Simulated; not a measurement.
Run report: Ti4Al4H, single-point calculation

- system: Ti4Al4H (slab, 9 atoms in the cell)
- method: DFT, PBEsol, plane waves, PAW, Ueff = 40 eV on Ti d, no spin polarisation

The structure derives from an entry of the Crystallography Open Database. Some settings of this run were made unusual or wrong on purpose. Figures and captions count atoms from 1; the log counts them from 0 in places.

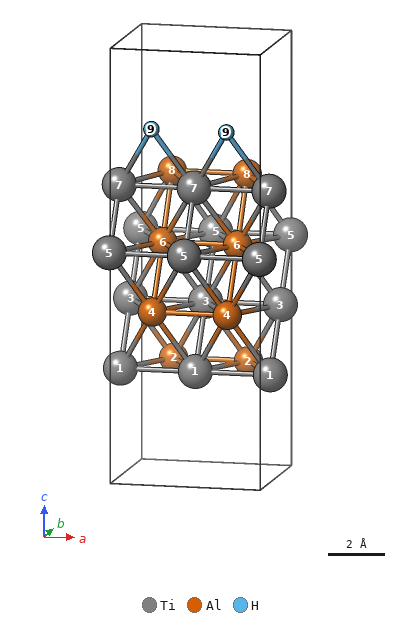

Fig. 1: The structure (ball-and-stick view of the 2 × 1 repeat of the cell, with the vacuum cut short, seen slightly off an axis; atoms are numbered from 1 in the order of the input).

## Input file
```yaml
crystal:
  lattice:
    - [2.7951585985, 0.0, 0.0]
    - [0.0, 4.9116531041, 0.0]
    - [0.0, 0.0, 25.895185751]
  atoms:
    - { symbol: Ti, position: [0.0, 0.3238601685, 0.3282463421] }
    - { symbol: Al, position: [0.5, 0.8238601685, 0.3282463421] }
    - { symbol: Ti, position: [0.0, 0.6477203369, 0.4170039696] }
    - { symbol: Al, position: [0.5, 0.1477203369, 0.4170039696] }
    - { symbol: Ti, position: [0.0, 0.9714622164, 0.5052707184] }
    - { symbol: Al, position: [0.5, 0.4712922267, 0.5060950249] }
    - { symbol: Ti, position: [0.0, 0.2846919189, 0.5916210053] }
    - { symbol: Al, position: [0.5, 0.7827906297, 0.596752324] }
    - { symbol: H, position: [0.5, 1.116123963, 0.6790290015] }
basis:
  ecutwfc: 420
kpoints:
  mp_grid: { grid: [10, 6, 1] }
hamiltonian:
  xc: pbesol
  hubbard: { sites: [{ species: Ti, l: d, u_eff: 40.0 }] }
scf:
  occupations: { method: gaussian, width: 0.1 }
  max_iter: 50
output:
  forces: true
  eigenvalues: true
  stress: true
efield:
  axis: 3
  dipole_correction: true
  ramp_width: 0.04
```

Command:
```bash
dft run input.yaml --threads 1 --pin off --max-ram 2560MiB --backend cpu --events-out ev --progress --plain --runs-dir out
```

## What the program printed
```
Ti: projections on atomic orbitals take those of the free atom [Ne] 3s2 3p6 3d2 4s2, of charge +0.00 (hamiltonian.pseudopotentials.projection_atoms); the dataset's partial waves leave at most 4.1e-7 of an orbital's norm unspanned inside its sphere
Al: projections on atomic orbitals take those of the free atom [Ne] 3s2 3p1, of charge +0.00 (hamiltonian.pseudopotentials.projection_atoms); the dataset's partial waves leave at most 3.3e-8 of an orbital's norm unspanned inside its sphere
H: projections on atomic orbitals take those of the free atom 1s1, of charge +0.00 (hamiltonian.pseudopotentials.projection_atoms); the dataset's partial waves leave at most 1.2e-11 of an orbital's norm unspanned inside its sphere
Engine: dft, x86_64-unknown-linux-gnu
Pseudopotentials: kind: paw
Pseudopotential: Ti, paw, valence charge 12, recommended cutoff 420 eV (normal), Ti.paw
Pseudopotential: Al, paw, valence charge 3, recommended cutoff 420 eV (normal), Al.paw
Pseudopotential: H, paw, valence charge 1, recommended cutoff 420 eV (normal), H.paw
Functional definition: PBEsol
  exchange = pbesol_x
  correlation = pbesol_c
Crystal: 9 atoms, lattice volume = 355.511 Å³
Basis set: ecut = 420 eV, 6979 PW (Γ), exchange–correlation on 40×72×360 points (8 copies of the dense FFT grid, shifted against one another)
Bands: 40, of which v1, the nominal top of the filled ones, is band 31 counted from 1 (30 counted from 0)
Symmetry: 2 space group operations
Space group: Pm (ITA 6), of the structure as read, at distance tolerance 7.1e-5 Å
k-points: 24 of 60 (time reversal used)
Non-local potential: Ti, projectors of the file, l = 0: 3, l = 1: 2, l = 2: 3, l = 3: 1
Non-local potential: Al, projectors of the file, l = 0: 2, l = 1: 2, l = 2: 1
Non-local potential: H, projectors of the file, l = 0: 2, l = 1: 1
PAW form: soft (Blöchl's): semilocal exchange-correlation on the pseudo side does not see the compensation charge
PAW frozen core: Ti, regenerated for the run's functional, and the local potential with it (the file was generated under x = pbe(κ = 0.804, μ = 0.2195149727645171), c = pbe(β = 0.06672455060314922))
PAW frozen core: Al, regenerated for the run's functional, and the local potential with it (the file was generated under x = pbe(κ = 0.804, μ = 0.2195149727645171), c = pbe(β = 0.06672455060314922))
PAW one-centre angular grid: Ti, 590 points (default); XC on 64 Gauss nodes
PAW one-centre angular grid: Al, 110 points (default); XC on 64 Gauss nodes
PAW one-centre angular grid: H, 110 points (default); XC on 64 Gauss nodes
Initial density: superposition of atomic densities (neutral atoms: chi_scale 0, normalization atom)
Initial wavefunctions: pseudopotential atomic-orbital guess
Functional: x = pbesol(κ = 0.804, μ = 0.12345679012345678), c = pbesol(β = 0.046)
SCF iter   1: F=—  HF=-11923.327100 eV  |F-HF|=—  |Δ(HF+E_count)|=         —  Δρ=1.09e-1  dr2=8.83e1  ethr=3.10e-3  p=0.000 e·Å  D=8.86e-7 V/Å  ΔV_dip=-0.00 eV  dr2_dipole=3.52e0  V_vac-E_F(+/−)=3.80/3.80 eV  ⟨swp⟩=18.7  Hψ=8222  notcnv=0  defer=1
efield: sawtooth ramp at fractional position 0.9836 (placed from the atoms, in the widest stretch of the axis that holds none; the zero of the levels goes with the place), width 0.0400; the density the first Hamiltonian is built on has a dipole p = 0.000 e·Å; the dipole correction subtracts the counter field D = 8.86e-7 V/Å, which shifts the + side's vacuum level by -0.00 eV against the − side's; the planar-averaged density in the ramp window peaks in size at 8.8e-7 e/Å³
preconditioner: auto → LDOS  [metal: Δε(μ)=0.039 eV  Ē_g=7.540 eV  σ=0.100 eV  W_gap=0.22  n_scr=42 (ndim 8)  ℏωp=10.6 eV  f_vac=0.525  D(μ)=3.44/eV (n_scr^D=16)  β→1.0]
SCF iter   2: F=—  HF=-11926.246565 eV  |F-HF|=—  |Δ(HF+E_count)|=    2.92e0  Δρ=1.24e-1  dr2=8.97e1  ethr=3.10e-3  p=-0.354 e·Å  D=-1.80e-1 V/Å  ΔV_dip=4.66 eV  dr2_dipole=1.58e1  V_vac-E_F(+/−)=9.13/4.47 eV  ⟨swp⟩=18.1  Hψ=9737  notcnv=0  defer=142
SCF iter   3: F=—  HF=-11913.243773 eV  |F-HF|=—  |Δ(HF+E_count)|=    1.30e1  Δρ=3.10e-2  dr2=7.65e0  ethr=3.10e-3  p=-0.101 e·Å  D=-5.14e-2 V/Å  ΔV_dip=1.33 eV  dr2_dipole=9.30e-1  V_vac-E_F(+/−)=4.87/3.54 eV  ⟨swp⟩=16.8  Hψ=8174  notcnv=0  defer=83
SCF iter   4: F=—  HF=-11911.983264 eV  |F-HF|=—  |Δ(HF+E_count)|=    1.26e0  Δρ=9.95e-3  dr2=5.62e-1  ethr=3.10e-3  p=-0.143 e·Å  D=-7.26e-2 V/Å  ΔV_dip=1.88 eV  dr2_dipole=4.00e-4  V_vac-E_F(+/−)=5.54/3.66 eV  ⟨swp⟩=7.3  Hψ=2692  notcnv=0  defer=63
SCF iter   5: F=—  HF=-11911.863438 eV  |F-HF|=—  |Δ(HF+E_count)|=   1.20e-1  Δρ=2.28e-3  dr2=7.53e-2  ethr=9.22e-4  p=-0.145 e·Å  D=-7.38e-2 V/Å  ΔV_dip=1.91 eV  dr2_dipole=3.72e-2  V_vac-E_F(+/−)=5.62/3.71 eV  ⟨swp⟩=6.9  Hψ=2750  notcnv=0  defer=69
SCF iter   6: F=—  HF=-11911.863865 eV  |F-HF|=—  |Δ(HF+E_count)|=   4.26e-4  Δρ=1.79e-3  dr2=2.19e-2  ethr=1.23e-4  p=-0.130 e·Å  D=-6.59e-2 V/Å  ΔV_dip=1.71 eV  dr2_dipole=1.59e-4  V_vac-E_F(+/−)=5.45/3.74 eV  ⟨swp⟩=4.2  Hψ=1840  notcnv=0  defer=59
SCF iter   7: F=—  HF=-11911.860172 eV  |F-HF|=—  |Δ(HF+E_count)|=   3.69e-3  Δρ=1.02e-3  dr2=7.48e-3  ethr=3.60e-5  p=-0.129 e·Å  D=-6.58e-2 V/Å  ΔV_dip=1.70 eV  dr2_dipole=5.71e-5  V_vac-E_F(+/−)=5.45/3.75 eV  ⟨swp⟩=2.6  Hψ=1413  notcnv=0  defer=56
SCF iter   8: F=—  HF=-11911.858552 eV  |F-HF|=—  |Δ(HF+E_count)|=   1.62e-3  Δρ=1.91e-4  dr2=1.53e-4  ethr=1.23e-5  p=-0.130 e·Å  D=-6.62e-2 V/Å  ΔV_dip=1.71 eV  dr2_dipole=3.72e-8  V_vac-E_F(+/−)=5.46/3.74 eV  ⟨swp⟩=3.5  Hψ=1826  notcnv=0  defer=56
SCF iter   9: F=—  HF=-11911.858567 eV  |F-HF|=—  |Δ(HF+E_count)|=   1.56e-5  Δρ=9.61e-5  dr2=7.09e-5  ethr=2.50e-7  p=-0.130 e·Å  D=-6.61e-2 V/Å  ΔV_dip=1.71 eV  dr2_dipole=8.85e-6  V_vac-E_F(+/−)=5.45/3.74 eV  ⟨swp⟩=3.2  Hψ=1941  notcnv=0  defer=52
SCF iter  10: F=—  HF=-11911.858543 eV  |F-HF|=—  |Δ(HF+E_count)|=   2.44e-5  Δρ=5.98e-5  dr2=2.76e-5  ethr=1.16e-7  p=-0.130 e·Å  D=-6.62e-2 V/Å  ΔV_dip=1.72 eV  dr2_dipole=7.27e-7  V_vac-E_F(+/−)=5.46/3.74 eV  ⟨swp⟩=3.2  Hψ=1962  notcnv=0  defer=51
SCF iter  11: F=—  HF=-11911.858541 eV  |F-HF|=—  |Δ(HF+E_count)|=   2.32e-6  Δρ=2.17e-5  dr2=2.57e-6  ethr=4.52e-8  p=-0.130 e·Å  D=-6.62e-2 V/Å  ΔV_dip=1.71 eV  dr2_dipole=1.01e-7  V_vac-E_F(+/−)=5.46/3.74 eV  ⟨swp⟩=2.5  Hψ=1371  notcnv=0  defer=51
SCF iter  12: F=-11911.858542 eV  HF=-11911.858541 eV  |F-HF|=3.18e-7  |Δ(HF+E_count)|=   7.22e-7  Δρ=5.43e-6  dr2=7.09e-8  ethr=1.64e-10  p=-0.130 e·Å  D=-6.62e-2 V/Å  ΔV_dip=1.71 eV  dr2_dipole=1.60e-9  V_vac-E_F(+/−)=5.46/3.74 eV  ⟨swp⟩=34.8  Hψ=11131  notcnv=0
SCF 1 converged in 12 iterations: F = -11911.858542 eV  dr2 = 7.09e-8
  greatest PAW one-centre occupation: 1.000 electrons in one spin orbital (limit 2), on the Ti atom at site 0 (counted from 0), in its partial waves of l = 0
```

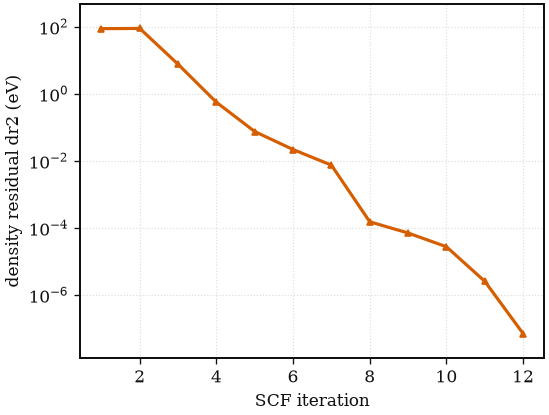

Fig. 2: Convergence of the self-consistent field: density residual dr2 against the SCF iteration. The residual falls almost steadily, with no more than small rises.

```
SCF converged after 12 iterations
Free energy (F): -11911.858542 eV
Harris-Foulkes:  -11911.858541 eV  (|F-HF|=3.18e-7)
Internal energy: -11911.837494 eV  (E = F + TS)
E sigma→0 (E₀):  -11911.848018 eV
Entropy (-TS):   -0.021047 eV (-2.339 meV/atom)
Fermi energy:    3.121684 eV
Dipole field:    D = -0.066220 V/Å  (p = -0.130101 e·Å, saw-weighted, corrected)
Work function:   Φ+ = 5.4556 eV   Φ− = 3.7407 eV
Levels:          The Fermi level and band energies are counted from a zero that moves with the ramp; work functions are not
--- Per-component energies (eV) ---
  E_band       = -1655.293465
  E_kinetic    = 1175.500295
  E_local      = -47562.822437  (includes V_loc(G=0)·N_el)
  E_nonlocal   = 31.693294
  E_hartree    = 22968.219420
  E_xc         = -553.942190
  E_vxc        = -613.635289  (∫ρ·V_xc dr)
  E_hubbard    = 3.874038  (on-site DFT+U / exact-exchange correction)
  E_vhub       = 3.851662  (the Hubbard potential's part of the band-sum identity)
  E_paw        = -5864.081556  (= ΣΔE_a)
  E_vpaw       = -622.218136  (= ΣTr[D̂ρ^β])
  E_aug_tail   = -0.000505  (compensation charges beyond the density's cutoff)
  E_efield     = 0.004308  (sawtooth field / dipole correction)
  E_vefield    = -4.094634  (∫n·V_field dr)
  E_ewald      = 17889.083745
  E_core_change = 0.634093  (= ΣΔE_core)
  E_smearing   = -0.021047  (= −TS)
  E_closure    = -0.000000  (closes the sum)
  Σ components = -11911.858542   (vs F -11911.858542, Δ=0.00e0)
--- Forces (eV/Å), atoms counted from 1 ---
  atom   1  Ti     0.00000000    -2.53861893    -7.94602867
  atom   2  Al     0.00000000     0.79411719    -2.15013197
  atom   3  Ti     0.00000000    -0.26482322    -0.01128585
  atom   4  Al     0.00000000     0.21318269    -0.15061953
  atom   5  Ti     0.00000000    -0.88148496    -0.54018352
  atom   6  Al     0.00000000     0.23797514    -0.28103340
  atom   7  Ti     0.00000000     2.90520677     9.65319871
  atom   8  Al     0.00000000    -0.33729834     2.40470744
  atom   9  H      0.00000000    -0.12833550    -0.97872196
  max |Σ_I F_I| component: 9.88e-5 eV/Å
--- Stress (GPa, compression-positive) ---
       43.869083       0.000000       0.000000
        0.000000      33.597553       5.966618
        0.000000       5.966618      31.331888
  P = ⅓ Tr σ = 36.2662 GPa (362.662 kbar)
--- Band table (eV; the first three rows and the last of 24) ---
  k-point 0: bands = ["-68.1365", "-68.0472", "-67.9030", "-67.7581", "-44.2770", "-44.0635", "-43.9768", "-43.9661", "-43.9310", "-43.9086", "-43.8449", "-43.7663", "-43.7615", "-43.6881", "-43.6257", "-43.6183", "-10.7390", "-9.4270", "-7.3692", "-4.3312", "-4.2211", "-3.8232", "-2.9384", "-2.6976", "-2.5270", "-0.8021", "0.4984", "0.9536", "2.2178", "2.3412", "2.8963", "4.0496", "4.4115", "4.9963", "6.2933", "6.3938", "7.0412", "7.5454", "7.7285", "8.0681"]
  k-point 1: bands = ["-68.1371", "-68.0502", "-67.9059", "-67.7605", "-44.2771", "-44.0635", "-43.9768", "-43.9663", "-43.9310", "-43.9084", "-43.8448", "-43.7663", "-43.7615", "-43.6881", "-43.6257", "-43.6183", "-10.5554", "-9.2532", "-7.2311", "-5.8698", "-4.6922", "-4.1173", "-2.9891", "-2.3885", "-1.8413", "-0.3586", "0.5831", "1.3624", "2.1196", "2.2989", "3.1736", "4.2125", "4.7956", "5.4872", "5.9610", "6.7938", "7.3264", "7.7326", "7.7881", "8.0663"]
  k-point 2: bands = ["-68.1371", "-68.0556", "-67.9105", "-67.7641", "-44.2778", "-44.0637", "-43.9767", "-43.9668", "-43.9311", "-43.9082", "-43.8448", "-43.7664", "-43.7615", "-43.6881", "-43.6257", "-43.6183", "-9.9963", "-8.7420", "-7.6666", "-6.7296", "-6.1491", "-4.3396", "-3.6835", "-2.0743", "-1.6234", "0.2632", "1.1158", "1.7262", "2.6601", "3.1185", "3.8888", "4.4148", "5.3926", "6.1159", "6.5387", "6.9458", "7.5171", "7.7845", "7.9378", "8.1652"]
  k-point 23: bands = ["-68.0674", "-68.0034", "-67.8590", "-67.7093", "-44.3277", "-44.2799", "-44.2368", "-44.1066", "-44.0276", "-43.9721", "-43.9313", "-43.8721", "-43.8118", "-43.7313", "-43.6542", "-43.5831", "-4.6458", "-4.0103", "-3.7200", "-3.2916", "-3.0519", "-2.4322", "-2.4138", "-2.2046", "-1.1655", "-0.6246", "0.1581", "1.0130", "1.6624", "2.1010", "2.8349", "2.9374", "3.0200", "4.2378", "4.3594", "4.5005", "4.6824", "5.6149", "6.5072", "6.8273"]
Occupation matrices written to [file]
```

## Outcome

```json
{"quantity": "outcome", "value": "converged"}
{"quantity": "electrons treated", "value": "61"}
{"quantity": "free energy", "value": "−11911.8585 eV"}
{"quantity": "Fermi energy", "value": "3.122 eV"}
{"quantity": "gap on the k-point mesh", "value": "none (metallic)"}
{"quantity": "largest force (length of the vector)", "value": "10.081 eV/Å"}
{"quantity": "hardware", "value": "1 thread of Intel Xeon (Granite Rapids), 32 GiB of memory available, shared host"}
{"quantity": "wall time", "value": "42 s"}
{"quantity": "peak memory", "value": "0.88 GiB"}
```

## Diagnosis

The input was spoiled on purpose: an enormous or negative U (`hamiltonian.hubbard`). Such a U drives the occupations to unphysical values. The program still converged, but the numbers can't be taken as results for the intended system.
